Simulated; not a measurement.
## Run report: Al$_{2}$O$_{3}$, single-point calculation

- system: Al$_{2}$O$_{3}$ (10 atoms in the cell)
- method: DFT r2SCAN, scalar-relativistic, plane waves, PAW, no spin polarisation

The structure derives from an entry of the Crystallography Open Database. Figures and captions count atoms from 1; the log counts them from 0 in places.

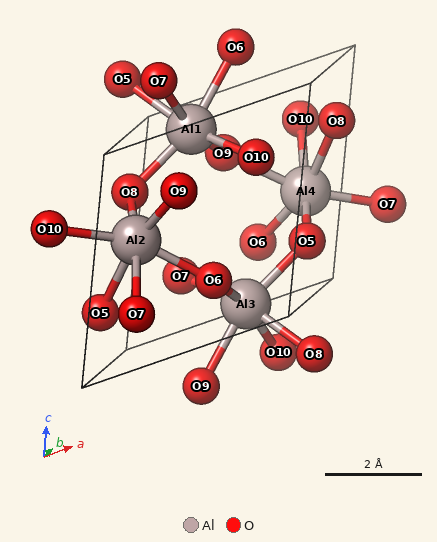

Fig. 1: The structure (ball-and-stick view of the cell of the calculation, set on other vectors, seen slightly off an axis; bonded neighbours outside the cell are drawn too; atoms are numbered from 1 in the order of the input).

**The input**
```yaml
crystal:
  lattice:
    - [-2.38025, 4.1227139347, 0.0]
    - [-4.7605, 0.0, 0.0]
    - [-2.38025, 1.3742379782, 4.3318666667]
  atoms:
    - { symbol: Al, position: [0.64784, 0.64784, 0.05648] }
    - { symbol: Al, position: [0.8885438002, 0.8339680999, 0.44352] }
    - { symbol: Al, position: [0.35216, 0.35216, 0.94352] }
    - { symbol: Al, position: [0.14784, 0.14784, 0.55648] }
    - { symbol: O, position: [0.75, 0.44332, 0.75] }
    - { symbol: O, position: [0.05668, 0.75, 0.75] }
    - { symbol: O, position: [0.44332, 0.05668, 0.75] }
    - { symbol: O, position: [0.25, 0.55668, 0.25] }
    - { symbol: O, position: [0.94332, 0.25, 0.25] }
    - { symbol: O, position: [0.55668, 0.94332, 0.25] }
basis:
  ecutwfc: 500
  fft_grid_basis: typed
kpoints:
  mp_grid: { grid: [6, 6, 6] }
hamiltonian:
  xc: r2scan
  pseudopotentials: { kind: paw }
scf:
  occupations: { method: gaussian, width: 0.05 }
output:
  forces: true
  stress: true
  eigenvalues: true
  bader: true
  write_density: true
  volumetric_format: npy
```

Run as:
```bash
dft run input.yaml --threads 2 --pin off --max-ram 4096MiB --backend cpu --events-out ev --progress --plain --runs-dir out
```

**Output**
```
Engine: dft, x86_64-unknown-linux-gnu
Pseudopotentials: kind: paw
Pseudopotential: Al, paw, valence charge 3, recommended cutoff 500 eV (meta_gga), Al.paw
Pseudopotential: O, paw, valence charge 6, recommended cutoff 500 eV (meta_gga), O.paw
Functional definition: r2SCAN
  parameter k0 = 0.174
  parameter k1 = 0.065
  parameter a1 = 4.9479
  exchange = r2scan_x(k0 = k0, k1 = k1, a1 = a1)
  correlation = r2scan_c
Crystal: 10 atoms, lattice volume = 85.018 Å³
Basis set: ecut = 500 eV, 2169 PW (Γ), exchange–correlation on 144×144×160 points (64 copies of the dense FFT grid, shifted against one another)
Bands: 34, of which v1, the nominal top of the filled ones, is band 24 counted from 1 (23 counted from 0)
Symmetry: 1 space group operations
Space group: P1 (ITA 1), of the structure as read, at distance tolerance 4.4e-5 Å
k-points: 112 of 216 (time reversal used)
Non-local potential: Al, projectors of the file, l = 0: 2, l = 1: 2, l = 2: 1
Non-local potential: O, projectors of the file, l = 0: 2, l = 1: 2, l = 2: 1
PAW form: soft (Blöchl's): semilocal exchange-correlation on the pseudo side does not see the compensation charge
PAW frozen core: Al, regenerated for the run's functional (the file was generated under x = pbe(κ = 0.804, μ = 0.2195149727645171), c = pbe(β = 0.06672455060314922))
PAW frozen core: O, regenerated for the run's functional (the file was generated under x = pbe(κ = 0.804, μ = 0.2195149727645171), c = pbe(β = 0.06672455060314922))
PAW one-centre angular grid: Al, 302 points (default); XC on 160 Gauss nodes
PAW one-centre angular grid: O, 302 points (default); XC on 160 Gauss nodes
Initial density: superposition of atomic densities (neutral atoms: chi_scale 0, normalization atom), corrected by the library's trained network
Initial wavefunctions: pseudopotential atomic-orbital guess
Functional: x = r2scan, c = r2scan; τ floored in thin density (d = 2e-4 eV/Å³)
SCF iter   1: F=—  HF=-5589.888044 eV  |F-HF|=—  |Δ(HF+E_count)|=         —  Δρ=8.10e-3  dr2=5.27e-2  dr2_τ=6.34e-1  ethr=1.77e-3  ⟨swp⟩=8.3  Hψ=21847  notcnv=0  defer=79
preconditioner: auto → Resta (q_TF=auto, 2.480 Å⁻¹)  ε∞=3.2  [insulator: Δε(μ)=6.925 eV  Ē_g=18.972 eV  σ=0.050 eV  W_gap=1.00  n_scr=20 (ndim 8)  ℏωp=27.9 eV  f_vac=0.000  D(μ)=0.00/eV (n_scr^D=0)  ε∞_Penn≈3.2]
SCF iter   2: F=—  HF=-5590.407398 eV  |F-HF|=—  |Δ(HF+E_count)|=   5.19e-1  Δρ=5.85e-3  dr2=2.24e-2  dr2_τ=1.01e-3  ethr=1.10e-4  ⟨swp⟩=3.0  Hψ=8745  notcnv=0  defer=420
SCF iter   3: F=—  HF=-5590.404602 eV  |F-HF|=—  |Δ(HF+E_count)|=   2.80e-3  Δρ=2.42e-3  dr2=3.93e-3  dr2_τ=2.54e-4  ethr=4.66e-5  ⟨swp⟩=2.2  Hψ=6219  notcnv=0  defer=308
automatic band count: iteration 3 solves 33 bands in place of 34: the levels show a gap, and the empty bands left out lie too high to hold charge; the band table lists the bands solved (type scf.n_extra_bands for more)
SCF iter   4: F=—  HF=-5590.403905 eV  |F-HF|=—  |Δ(HF+E_count)|=   6.97e-4  Δρ=7.65e-4  dr2=4.59e-4  dr2_τ=6.49e-5  ethr=8.19e-6  ⟨swp⟩=2.0  Hψ=6173  notcnv=0  defer=308
SCF iter   5: F=—  HF=-5590.403833 eV  |F-HF|=—  |Δ(HF+E_count)|=   7.21e-5  Δρ=3.82e-4  dr2=1.25e-4  dr2_τ=2.47e-6  ethr=9.56e-7  ⟨swp⟩=2.0  Hψ=5930  notcnv=0  defer=308
SCF iter   6: F=—  HF=-5590.403809 eV  |F-HF|=—  |Δ(HF+E_count)|=   2.41e-5  Δρ=9.62e-5  dr2=7.11e-6  dr2_τ=3.65e-7  ethr=2.60e-7  ⟨swp⟩=2.1  Hψ=5349  notcnv=0  defer=308
SCF iter   7: F=—  HF=-5590.403813 eV  |F-HF|=—  |Δ(HF+E_count)|=   3.68e-6  Δρ=2.21e-5  dr2=4.02e-7  dr2_τ=1.23e-8  ethr=1.48e-8  ⟨swp⟩=2.2  Hψ=5556  notcnv=0  defer=308
SCF iter   8: F=-5590.403813 eV  HF=-5590.403813 eV  |F-HF|=1.54e-8  |Δ(HF+E_count)|=   7.24e-8  Δρ=5.65e-6  dr2=2.43e-8  dr2_τ=1.82e-9  ethr=2.08e-10  ⟨swp⟩=11.7  Hψ=17656  notcnv=0
SCF 1 converged in 8 iterations: F = -5590.403813 eV  dr2 = 2.43e-8
  greatest PAW one-centre occupation: 0.868 electrons in one spin orbital (limit 2), on the O atom at site 7 (counted from 0), in its partial waves of l = 0
```

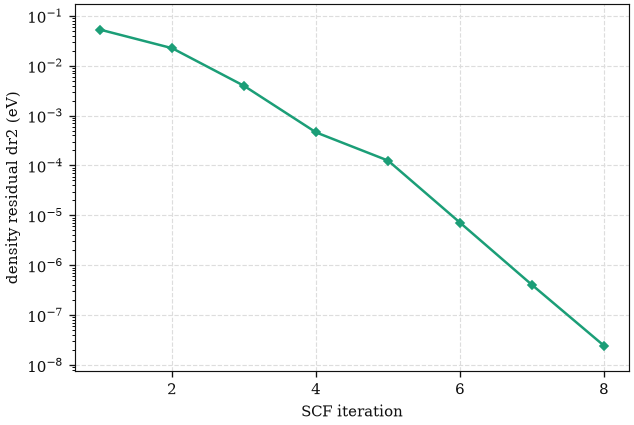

Fig. 2: Convergence of the self-consistent field: density residual dr2 against the SCF iteration. The residual falls at every step.

```
SCF converged after 8 iterations
Free energy (F): -5590.403813 eV
Harris-Foulkes:  -5590.403813 eV  (|F-HF|=1.54e-8)
Internal energy: -5590.403813 eV  (E = F + TS)
E sigma→0 (E₀):  -5590.403813 eV
Fermi energy:    10.943835 eV
--- Per-component energies (eV) ---
  E_band       = 33.821656
  E_kinetic    = 1193.309240
  E_local      = -1988.674693  (includes V_loc(G=0)·N_el)
  E_nonlocal   = 318.596582
  E_hartree    = 741.712795
  E_xc         = -601.476139
  E_vxc        = -779.048690  (∫ρ·V_xc dr)
  E_paw        = -2856.818802  (= ΣΔE_a)
  E_vpaw       = -241.024686  (= ΣTr[D̂ρ^β])
  E_aug_tail   = 0.006196  (compensation charges beyond the density's cutoff)
  E_vtau       = 47.224818  (kinetic-family band-sum trace: ∫τ·v_τ [+ j·A + Jᵃ·Aᵃ] dr)
  E_ewald      = -2396.626914
  E_core_change = -0.432078  (= ΣΔE_core)
  E_smearing   = -0.000000  (= −TS)
  E_closure    = -0.000000  (closes the sum)
  Σ components = -5590.403813   (vs F -5590.403813, Δ=0.00e0)
--- Forces (eV/Å), atoms counted from 1 ---
  atom   1  Al    -0.18764387    -0.03191388    -0.10500604
  atom   2  Al    -0.32387812    -2.94635290     0.25153642
  atom   3  Al     0.35784299     0.36374068     0.06237913
  atom   4  Al    -0.00066561     0.68844978    -0.03070044
  atom   5  O     -0.11413263     0.22673710    -0.02742516
  atom   6  O      0.00172248     0.26913542     0.08606425
  atom   7  O     -0.04894252     0.06750068     0.10348944
  atom   8  O      0.47743311     0.79326253    -0.49039016
  atom   9  O     -0.09028461     0.25813913     0.01804702
  atom  10  O     -0.07145562     0.31129072     0.13200410
  max |Σ_I F_I| component: 1.08e-5 eV/Å
--- Stress (GPa, compression-positive) ---
        2.446002       1.128236      -0.679769
        1.128238      -0.681211      -1.843896
       -0.679760      -1.843911       0.775559
  P = ⅓ Tr σ = 0.8468 GPa (8.468 kbar)
--- Band table (eV; the first three rows and the last of 112) ---
  k-point 0: bands = ["-12.8881", "-10.7812", "-10.3860", "-10.2434", "-10.0239", "-9.7113", "0.3493", "1.3875", "1.5639", "1.9485", "2.7884", "2.8883", "3.0783", "3.9764", "4.3815", "5.6395", "5.9413", "5.9957", "6.0929", "6.7039", "6.9533", "7.2304", "7.3653", "7.4465", "14.4411", "17.4416", "19.2198", "19.7522", "19.9284", "20.1883", "20.5935", "20.8188", "20.9554"]
  k-point 1: bands = ["-12.7693", "-10.9209", "-10.4203", "-10.2565", "-10.0173", "-9.7471", "0.7219", "1.4062", "1.6856", "2.0415", "2.5666", "3.1138", "3.2443", "4.1504", "4.4895", "5.1510", "5.3690", "6.0526", "6.2377", "6.6952", "6.8835", "6.9474", "7.2451", "7.3564", "14.9294", "17.4827", "19.0732", "19.8895", "19.9575", "20.2502", "20.8046", "20.9551", "21.1092"]
  k-point 2: bands = ["-12.4293", "-11.3563", "-10.4241", "-10.2965", "-9.9882", "-9.8238", "1.4162", "1.7926", "2.0462", "2.1353", "2.4176", "3.3378", "3.4314", "4.3252", "4.5172", "4.7618", "4.8429", "5.6732", "5.8891", "6.0997", "6.7790", "6.8799", "7.1060", "7.2230", "15.9672", "17.4356", "19.0634", "19.8580", "20.4711", "20.6347", "20.9376", "21.1950", "21.3089"]
  k-point 111: bands = ["-11.8090", "-11.7727", "-10.4252", "-10.4086", "-10.0625", "-9.9772", "0.7373", "0.7603", "2.1168", "2.1355", "3.7012", "3.7464", "3.9742", "4.0560", "4.9939", "5.0926", "5.6978", "5.7374", "5.9892", "6.0176", "6.2934", "6.3098", "7.1337", "7.1872", "17.6835", "17.7823", "17.9209", "18.0691", "19.9837", "20.0705", "20.5486", "20.6138", "21.1227"]
--- Bader charges: 10 sites ---
  site symbol  charge [e]  shift [e]
     0     Al      2.5899     0.0020
     1     Al      2.5890     0.0020
     2     Al      2.5898     0.0020
     3     Al      2.5895     0.0020
     4      O     -1.7256     0.0013
     5      O     -1.7336     0.0013
     6      O     -1.7197     0.0013
     7      O     -1.7341     0.0016
     8      O     -1.7262     0.0013
     9      O     -1.7190     0.0011
  estimated error of the sums over rays = 2.6e-4 e
```

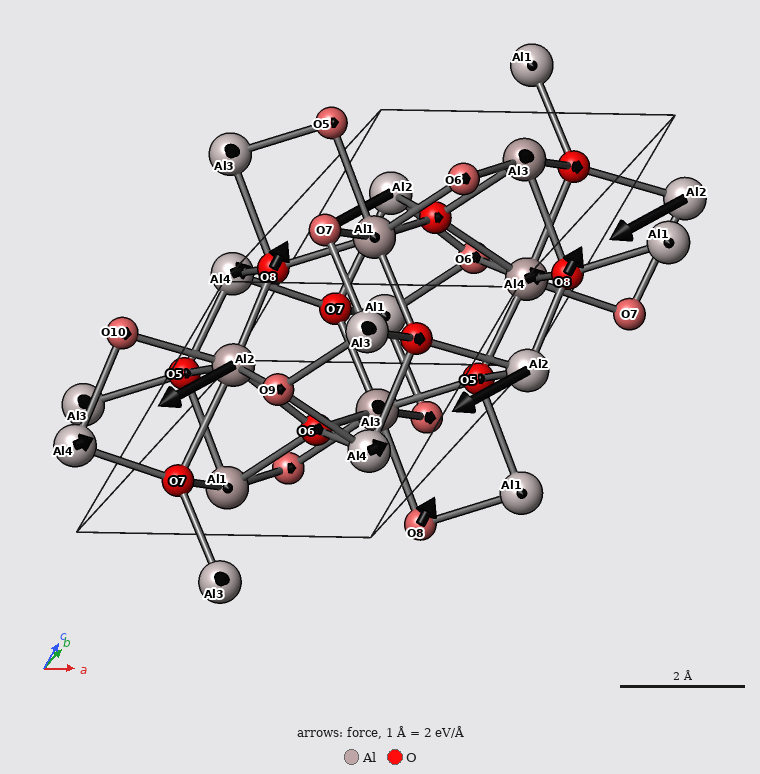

Fig. 3: Forces on the atoms as black arrows (ball-and-stick view of the cell of the calculation, set on other vectors, seen at an oblique angle; neighbours outside the cell are drawn fainter; atoms are numbered from 1 in the order of the input); the smallest are left out. The largest act on Al2 (2.97 eV/Å); O8 (1.05 eV/Å). The geometry is not a stationary point of this energy.

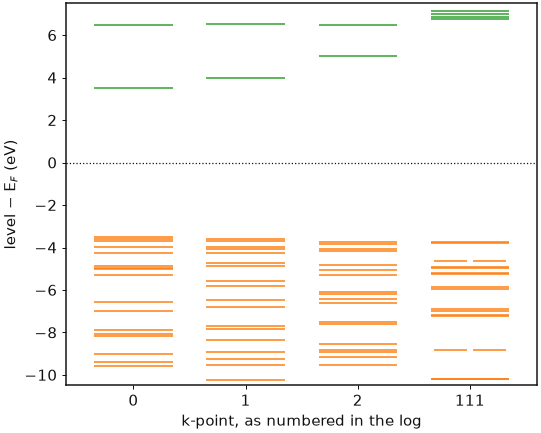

Fig. 4: Kohn–Sham levels near the Fermi level (dotted) at the few k-points that the log prints; levels within 0.02 eV of each other stand side by side. Among these points the highest filled and lowest empty levels are 6.99 eV apart, which is the gap on the mesh.

**Summary**

| quantity | value |
| --- | --- |
| outcome | converged |
| space group (tolerance 0.01 Å) | P1 (1) |
| electrons treated | 48 |
| free energy | −5590.4038 eV |
| Fermi energy | 10.944 eV |
| gap on the k-point mesh | 6.99 eV |
| pressure | 0.85 GPa |
| largest force (length of the vector) | 2.975 eV/Å |
| hardware | 2 threads of Intel Xeon @ 2.50GHz (Skylake/Cascade Lake), 64 GiB of memory available, shared host |
| wall time | 2.2 min (CPU time 4.4 min) |
| peak memory | 0.75 GiB |
